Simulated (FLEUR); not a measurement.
# MnS (Browneite): which magnetic order is lowest, part 2 of 3

Wanted: the moments of MnS (Browneite) and the energy of each order that was tried.

FLEUR MaX-R8.1; PBE with U = 3.3 eV, J = 0.9 eV on Mn d; all-electron FLAPW, Dirac cores, scalar-relativistic bands.

So far, largest spin moment in the muffin-tin sphere (μB): step 2 (start 1: ferro +) 4.67.

**3. Start 2: antiferro q=(0,1/2,1/2) +-**

Another pattern of signs weighs the neighbour shells otherwise.

The cell is doubled to 4 atoms to hold this order. The mesh is halved along the doubled vector, so that both cells sample the same points. The k list default-1 (kpts.xml, not shown) is a Γ-centred 6×3×6 mesh.

inp.xml

```
<?xml version="1.0" encoding="UTF-8" standalone="no"?>
<fleurInput fleurInputVersion="0.39">
   <comment>
      MnS
   </comment>
   <calculationSetup>
      <cutoffs Kmax="4.26" Gmax="12.8" GmaxXC="12.8" numbands="0"/>
      <scfLoop itmax="130" minDistance="0.0001" maxIterBroyd="15" imix="Anderson" alpha="0.05" precondParam="0.0" spinf="2.0" sdNocoIR="T"/>
      <coreElectrons ctail="T" frcor="F" kcrel="0" coretail_lmax="0"/>
      <xcFunctional name="pbe" relativisticCorrections="F"/>
      <magnetism jspins="2"/>
      <soc l_soc="F" theta="0.0" phi="0.0" spav="F"/>
      <expertModes spex="0" secvar="F"/>
      <geometryOptimization l_f="F" forcealpha="1.0" forcemix="BFGS" epsdisp="0.00001" epsforce="0.00001"/>
      <ldaU l_linMix="F" mixParam="0.05" spinf="1.0"/>
   </calculationSetup>
   <cell>
      <bzIntegration valenceElectrons="42.0" mode="hist" fermiSmearingEnergy="0.00183747">
         <kPointListSelection listName="default-1"/>
         <xi:include xmlns:xi="http://www.w3.org/2001/XInclude" href="kpts.xml"> </xi:include>
      </bzIntegration>
      <xi:include xmlns:xi="http://www.w3.org/2001/XInclude" href="sym.xml"> </xi:include>
      <bulkLattice scale="1.0">
         <bravaisMatrix>
            <row-1>    0.0000000000000000     5.2912331488799991     5.2912331488799991</row-1>
            <row-2>   10.5824662977599981     0.0000000000000000    10.5824662977599981</row-2>
            <row-3>   10.5824662977599981     5.2912331488799991     5.2912331488799991</row-3>
         </bravaisMatrix>
      </bulkLattice>
   </cell>
   <atomSpecies>
      <species name="Manganese 4.500" element="Mn" atomicNumber="25">
         <mtSphere radius="2.7" gridPoints="893" logIncrement="0.014"/>
         <atomicCutoffs lmax="10" lnonsphr="8"/>
         <electronConfig flipSpins="F">
            <coreConfig>(1s1/2) (2s1/2) (2p1/2) (2p3/2)</coreConfig>
            <valenceConfig>(3s1/2) (3p1/2) (3p3/2) (4s1/2) (3d3/2) (3d5/2)</valenceConfig>
            <stateOccupation state="(3d3/2)" spinUp="1.75" spinDown="0.25"/>
            <stateOccupation state="(3d5/2)" spinUp="3.0" spinDown="0.0"/>
         </electronConfig>
         <energyParameters s="4" p="4" d="3" f="4"/>
         <ldaU l="2" U="3.3" J="0.9" l_amf="F"/>
         <lo type="SCLO" l="0" n="3" eDeriv="0"/>
         <lo type="SCLO" l="1" n="3" eDeriv="0"/>
      </species>
      <species name="Manganese -4.500" element="Mn" atomicNumber="25">
         <mtSphere radius="2.7" gridPoints="893" logIncrement="0.014"/>
         <atomicCutoffs lmax="10" lnonsphr="8"/>
         <electronConfig flipSpins="F">
            <coreConfig>(1s1/2) (2s1/2) (2p1/2) (2p3/2)</coreConfig>
            <valenceConfig>(3s1/2) (3p1/2) (3p3/2) (4s1/2) (3d3/2) (3d5/2)</valenceConfig>
            <stateOccupation state="(3d3/2)" spinUp="0.25" spinDown="1.75"/>
            <stateOccupation state="(3d5/2)" spinUp="0.0" spinDown="3.0"/>
         </electronConfig>
         <energyParameters s="4" p="4" d="3" f="4"/>
         <ldaU l="2" U="3.3" J="0.9" l_amf="F"/>
         <lo type="SCLO" l="0" n="3" eDeriv="0"/>
         <lo type="SCLO" l="1" n="3" eDeriv="0"/>
      </species>
      <species name="Sulfur (S)" element="S" atomicNumber="16">
         <mtSphere radius="1.76" gridPoints="583" logIncrement="0.02"/>
         <atomicCutoffs lmax="6" lnonsphr="4"/>
         <electronConfig flipSpins="F">
            <coreConfig>(1s1/2) (2s1/2) (2p1/2) (2p3/2)</coreConfig>
            <valenceConfig>(3s1/2) (3p1/2) (3p3/2)</valenceConfig>
            <stateOccupation state="(3p1/2)" spinUp="0.666667" spinDown="0.666667"/>
            <stateOccupation state="(3p3/2)" spinUp="1.333333" spinDown="1.333333"/>
         </electronConfig>
         <energyParameters s="3" p="3" d="3" f="4"/>
      </species>
   </atomSpecies>
   <atomGroups>
      <atomGroup species="Manganese 4.500">
         <relPos label="                   1">.0000000000 .0000000000 .0000000000</relPos>
         <force calculate="T" relaxXYZ="TTT"/>
      </atomGroup>
      <atomGroup species="Manganese -4.500">
         <relPos label="                   2">.0000000000 1.000/2.000 .0000000000</relPos>
         <force calculate="T" relaxXYZ="TTT"/>
      </atomGroup>
      <atomGroup species="Sulfur (S)">
         <relPos label="                   3">1.000/4.000 .0000000000 1.000/4.000</relPos>
         <relPos label="                   4">1.000/4.000 1.000/2.000 1.000/4.000</relPos>
         <force calculate="T" relaxXYZ="TTT"/>
      </atomGroup>
   </atomGroups>
   <output dos="F" band="F" slice="F">
      <bandDOS minEnergy="-.5*Htr" maxEnergy="0.5*Htr" sigma="0.015" storeEVData="T"/>
      <plotting iplot="0" polar="F">
         <plot TwoD="T" vec1="  1.0  0.0  0.0" vec2="  0.0  1.0  0.0" vec3="  0.0  0.0  1.0" zero="  0.0  0.0  0.0" file="plot"/>
      </plotting>
      <moessbauerParams electricFieldGradient="F" isomerShift="F" coreHyperfine="F" valenceHyperfine="F"/>
   </output>
</fleurInput>
```

crystal.txt

```
MnS
&input film=F cartesian=F /
0.00000000000  2.80000000000  2.80000000000
5.60000000000  0.00000000000  5.60000000000
5.60000000000  2.80000000000  2.80000000000
1.8897261246
1.0 1.0 1.0

4
25 0.00000000000  0.00000000000  0.00000000000 : 4.500
25 0.00000000000  0.50000000000  0.00000000000 : -4.500
16 0.25000000000  0.00000000000  0.25000000000
16 0.25000000000  0.50000000000  0.25000000000

&kpt div1=6 div2=3 div3=6 gamma=T /
```

On the command line:

```bash
$ OMP_NUM_THREADS=1 inpgen -f crystal.txt > inpgen.log  # inp.xml is then edited as shown
$ OMP_NUM_THREADS=1 mpirun -n 2 fleur_MPI > fleur.log
```

Log:

```text
[banner, memory and clock lines left out]
Welcome to FLEUR        (www.flapw.de)
      MaX-Release 8.1          (www.max-centre.eu)

 ========== k-point set info ==========
 Selected k-point list: default-1
 k-point list type: mesh
 6 x 3 x 6
 Number of k points: 34

 ------------Calculation Setup---------------------------
 Number of PE/node        :            2
 Number of OMP-threads    :            1
 k-points in parallel     :            2
 pe's per k-point         :            1
 No of k-point loops      :           17
 Eigenvalue solver        :       lapack
 Number of basis functions:          818
 Approximate size of matrices (H+S) per k-point:         0.020 GB
 no density matrix found ... skipping LDA+U
 Reset of history
 Iteration:     1   Distance:       8.95115934 me/bohr^3
 Iteration:     2   Distance:       8.54226856 me/bohr^3
 Iteration:     3   Distance:       7.87468590 me/bohr^3
 Iteration:     4   Distance:       4.28455936 me/bohr^3
 Iteration:     5   Distance:       3.15833490 me/bohr^3
 Iteration:     6   Distance:       1.96509611 me/bohr^3
 Iteration:     7   Distance:       0.47046960 me/bohr^3
 Iteration:     8   Distance:       0.33702849 me/bohr^3
 Iteration:     9   Distance:       0.06042660 me/bohr^3
 Iteration:    10   Distance:       0.04837557 me/bohr^3
 Iteration:    11   Distance:       0.01113782 me/bohr^3
 Iteration:    12   Distance:       0.00770913 me/bohr^3
 Iteration:    13   Distance:       0.00162255 me/bohr^3
 Iteration:    14   Distance:       0.00129829 me/bohr^3
 Iteration:    15   Distance:       0.00023057 me/bohr^3
 Iteration:    16   Distance:       0.00009144 me/bohr^3

 ********************************************************************
 Run finished successfully
 Stop message:
   all done
 ********************************************************************

--- out.xml (last complete iteration) ---
<iteration numberForCurrentRun="   16" overallNumber="   16">
         [... left out ...]
         <bandgap value="2.3531456881" units="eV"/>
         <sumValenceSingleParticleEnergies value="-30.2136451160" units="Htr"/>
         <FermiEnergy value="0.1409200167" units="Htr"/>
         <valenceDensity>
            <mtCharges spin="1">
               <mtCharge atomType="1" total="9.3844393" s="1.2427840" p="3.2882437" d="4.8124893" f="0.0289221"/>
               <mtCharge atomType="2" total="4.8755190" s="1.1976412" p="3.2224874" d="0.4089553" f="0.0325513"/>
               <mtCharge atomType="3" total="1.5432679" s="0.5505774" p="0.9820892" d="0.0098385" f="0.0006321"/>
            </mtCharges>
            <mtCharges spin="2">
               <mtCharge atomType="1" total="4.8755183" s="1.1976412" p="3.2224874" d="0.4089547" f="0.0325513"/>
               <mtCharge atomType="2" total="9.3844399" s="1.2427841" p="3.2882439" d="4.8124897" f="0.0289221"/>
               <mtCharge atomType="3" total="1.5432680" s="0.5505774" p="0.9820893" d="0.0098385" f="0.0006321"/>
            </mtCharges>
            <spinDependentCharge spin="1" total="21.0000000" interstitial="3.6535058" mtSpheres="17.3464942"/>
            <spinDependentCharge spin="2" total="21.0000000" interstitial="3.6535058" mtSpheres="17.3464942"/>
            <totalCharge value="42.0000000000"/>
         </valenceDensity>
         [... left out ...]
         <magneticMomentsInMTSpheres units="muBohr">
            <globalMagMoment atomType="1" vec="0.00000   0.00000   4.50892"/>
            <localMagMoment atomType="1" vec="0.00000   0.00000   4.50892"/>
            <globalMagMoment atomType="2" vec="0.00000   0.00000  -4.50892"/>
            <localMagMoment atomType="2" vec="0.00000   0.00000  -4.50892"/>
            <globalMagMoment atomType="3" vec="0.00000   0.00000   0.00000"/>
            <localMagMoment atomType="3" vec="0.00000   0.00000   0.00000"/>
         </magneticMomentsInMTSpheres>
         [... left out ...]
         <totalEnergy value="    -3115.7439826868" units="Htr">
            <sumOfEigenvalues value="    -1799.3633786150">
               <coreElectrons value="-1769.1497334990"/>
               <valenceElectrons value="-30.2136451160"/>
            </sumOfEigenvalues>
            <densityCoulombPotentialIntegral value="-4745.3495239652"/>
            <densityEffectivePotentialIntegral value="-4947.6250190030"/>
            <chargeDenXCDenIntegral value="-156.0920963533"/>
            <FockExchangeEnergyValence value="0.0000000000"/>
            <FockExchangeEnergyCore value="0.0000000000"/>
         [... left out ...]
            <dftUCorrection value="-0.4123831911"/>
            <tkbTimesEntropy value="0.0000000000"/>
            <freeEnergy value="-3115.7439826868"/>
            <extrapolationTo0K value="-3115.7439826868"/>
         </totalEnergy>
         [... left out ...]
         <ldaUDensityMatrixConvergence>
            <distance spin="1" distance="0.000003"/>
            <distance spin="2" distance="0.000003"/>
         </ldaUDensityMatrixConvergence>
         <densityConvergence units="me/bohr^3">
            <chargeDensity spin="1" distance="0.0000513120"/>
            <chargeDensity spin="2" distance="0.0000573046"/>
            <overallChargeDensity distance="0.0000914446"/>
            <spinDensity distance="0.0000589184"/>
         </densityConvergence>
      </iteration>
```

It took 6.6 min on 2 MPI ranks of Arm Neoverse V1, shared host; peak memory 0.38 GiB.

Spin moment in the muffin-tin sphere by atom:

| atom | spin moment in the muffin-tin sphere (μB) |
| --- | --- |
| Mn1 | 4.51 |
| Mn2 | -4.51 |
| S3 | 0.00 |
| S4 | 0.00 |

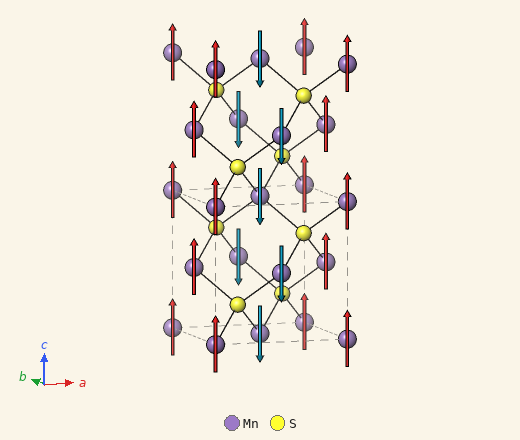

Spin moment in the muffin-tin sphere as arrows, the longest 4.51 μB. Up and down stand for the sign. Arrows give size and sign along the axis of quantisation, drawn up and down the page. The two directions have two colours. Bonds to atoms that aren't drawn are left out. 1×1×2 conventional cells are drawn. Some periodic images of atoms are drawn too.

Numbers from this step:

| Quantity | Value |
| --- | --- |
| free energy | -84783.7130 eV |
| program's band gap on this mesh (in a metal only a level spacing) | 2.353 eV |
| magnetization | 0 μB |
| final state | antiferromagnetic |

It lies 154 meV a seeded atom under the first start, and its largest moment is 4.51 μB against 4.67 μB.

**4. Run 3 (antiferro q=(0,0,1/2) +-)**

An opposed order shows whether neighbours prefer unlike signs.

This order needs a doubled cell of 4 atoms. The mesh is halved along the doubled vector, so that both cells sample the same points. The k list default-1 (kpts.xml, not shown) is a Γ-centred 6×6×3 mesh.

inp.xml, as its differences from that of step 3:

```diff
@@ -25,4 +25,4 @@
             <row-1>    0.0000000000000000     5.2912331488799991     5.2912331488799991</row-1>
-            <row-2>   10.5824662977599981     0.0000000000000000    10.5824662977599981</row-2>
-            <row-3>   10.5824662977599981     5.2912331488799991     5.2912331488799991</row-3>
+            <row-2>    5.2912331488799991     0.0000000000000000     5.2912331488799991</row-2>
+            <row-3>   10.5824662977599981    10.5824662977599981     0.0000000000000000</row-3>
          </bravaisMatrix>
@@ -77,3 +77,3 @@
       <atomGroup species="Manganese -4.500">
-         <relPos label="                   2">.0000000000 1.000/2.000 .0000000000</relPos>
+         <relPos label="                   2">.0000000000 .0000000000 1.000/2.000</relPos>
          <force calculate="T" relaxXYZ="TTT"/>
@@ -81,4 +81,7 @@
       <atomGroup species="Sulfur (S)">
-         <relPos label="                   3">1.000/4.000 .0000000000 1.000/4.000</relPos>
-         <relPos label="                   4">1.000/4.000 1.000/2.000 1.000/4.000</relPos>
+         <relPos label="                   3">1.000/4.000 1.000/4.000 1.000/8.000</relPos>
+         <force calculate="T" relaxXYZ="TTT"/>
+      </atomGroup>
+      <atomGroup species="Sulfur (S)">
+         <relPos label="                   4">1.000/4.000 1.000/4.000 -3.000/8.000</relPos>
          <force calculate="T" relaxXYZ="TTT"/>
```

crystal.txt

```
MnS
&input film=F cartesian=F /
0.00000000000  2.80000000000  2.80000000000
2.80000000000  0.00000000000  2.80000000000
5.60000000000  5.60000000000  0.00000000000
1.8897261246
1.0 1.0 1.0

4
25 0.00000000000  0.00000000000  0.00000000000 : 4.500
25 0.00000000000  0.00000000000  0.50000000000 : -4.500
16 0.25000000000  0.25000000000  0.12500000000
16 0.25000000000  0.25000000000  0.62500000000

&kpt div1=6 div2=6 div3=3 gamma=T /
```

Log:

```text
[banner, memory and clock lines left out]
Welcome to FLEUR        (www.flapw.de)
      MaX-Release 8.1          (www.max-centre.eu)

 ========== k-point set info ==========
 Selected k-point list: default-1
 k-point list type: mesh
 6 x 6 x 3
 Number of k points: 34

 [... set-up left out ...]
 no density matrix found ... skipping LDA+U
 Reset of history
 Iteration:     1   Distance:       8.98775148 me/bohr^3
 Iteration:     2   Distance:       8.56286042 me/bohr^3
 Iteration:     3   Distance:       7.89223233 me/bohr^3
 Iteration:     4   Distance:       4.26206121 me/bohr^3
[...]
[... left out ...]
            <freeEnergy value="-3115.7414236872"/>
            <extrapolationTo0K value="-3115.7414236872"/>
         </totalEnergy>
         [... left out ...]
         <ldaUDensityMatrixConvergence>
            <distance spin="1" distance="0.000003"/>
            <distance spin="2" distance="0.000002"/>
         </ldaUDensityMatrixConvergence>
         <densityConvergence units="me/bohr^3">
            <chargeDensity spin="1" distance="0.0000440788"/>
            <chargeDensity spin="2" distance="0.0000398952"/>
            <overallChargeDensity distance="0.0000503922"/>
            <spinDensity distance="0.0000673035"/>
         </densityConvergence>
      </iteration>
```

It took 7.5 min on 2 MPI ranks; peak memory 0.43 GiB; 15 min of CPU time.

Spin moment in the muffin-tin sphere by atom:

| atom | spin moment in the muffin-tin sphere (μB) |
| --- | --- |
| Mn1 | 4.55 |
| Mn2 | -4.55 |
| S3 | 0.03 |
| S4 | -0.03 |

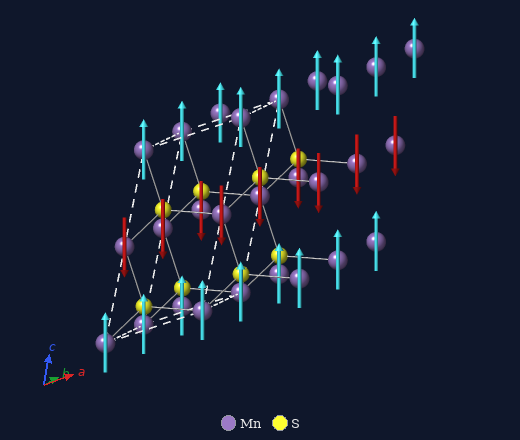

Spin moment in the muffin-tin sphere as arrows, the longest 4.55 μB. Up and down stand for the sign. Arrows give size and sign along the axis of quantisation, drawn up and down the page. The two directions have two colours. Bonds to atoms that aren't drawn are left out. 2×2×1 cells are drawn. Some periodic images of atoms are drawn too.

Numbers from this step:

```
free energy                                                       : -84783.6433 eV
program's band gap on this mesh (in a metal only a level spacing) : 1.855 eV
magnetization                                                     : 0 μB
final state                                                       : antiferromagnetic
```

It lies 120 meV a seeded atom under the first start, and its largest moment is 4.55 μB against 4.67 μB.

(Continued in part 3 of 3.)

[Logs and program files are shortened in this print: banners, set-up blocks, solver, clock and traceback lines can be left out without a mark of their own.]

[Logs are printed without paths, hosts, clocks, repeated set-up lines and the standing remarks that a program may print on its own settings, such as how far it seeks lower states.]

[Hosts, paths, dates, database ids (printed as entryN), source tags and the programs' standing remarks are cut or masked in the printed files.]

[Where a cell is said to come from a database of computed structures, the database is the Materials Project.]
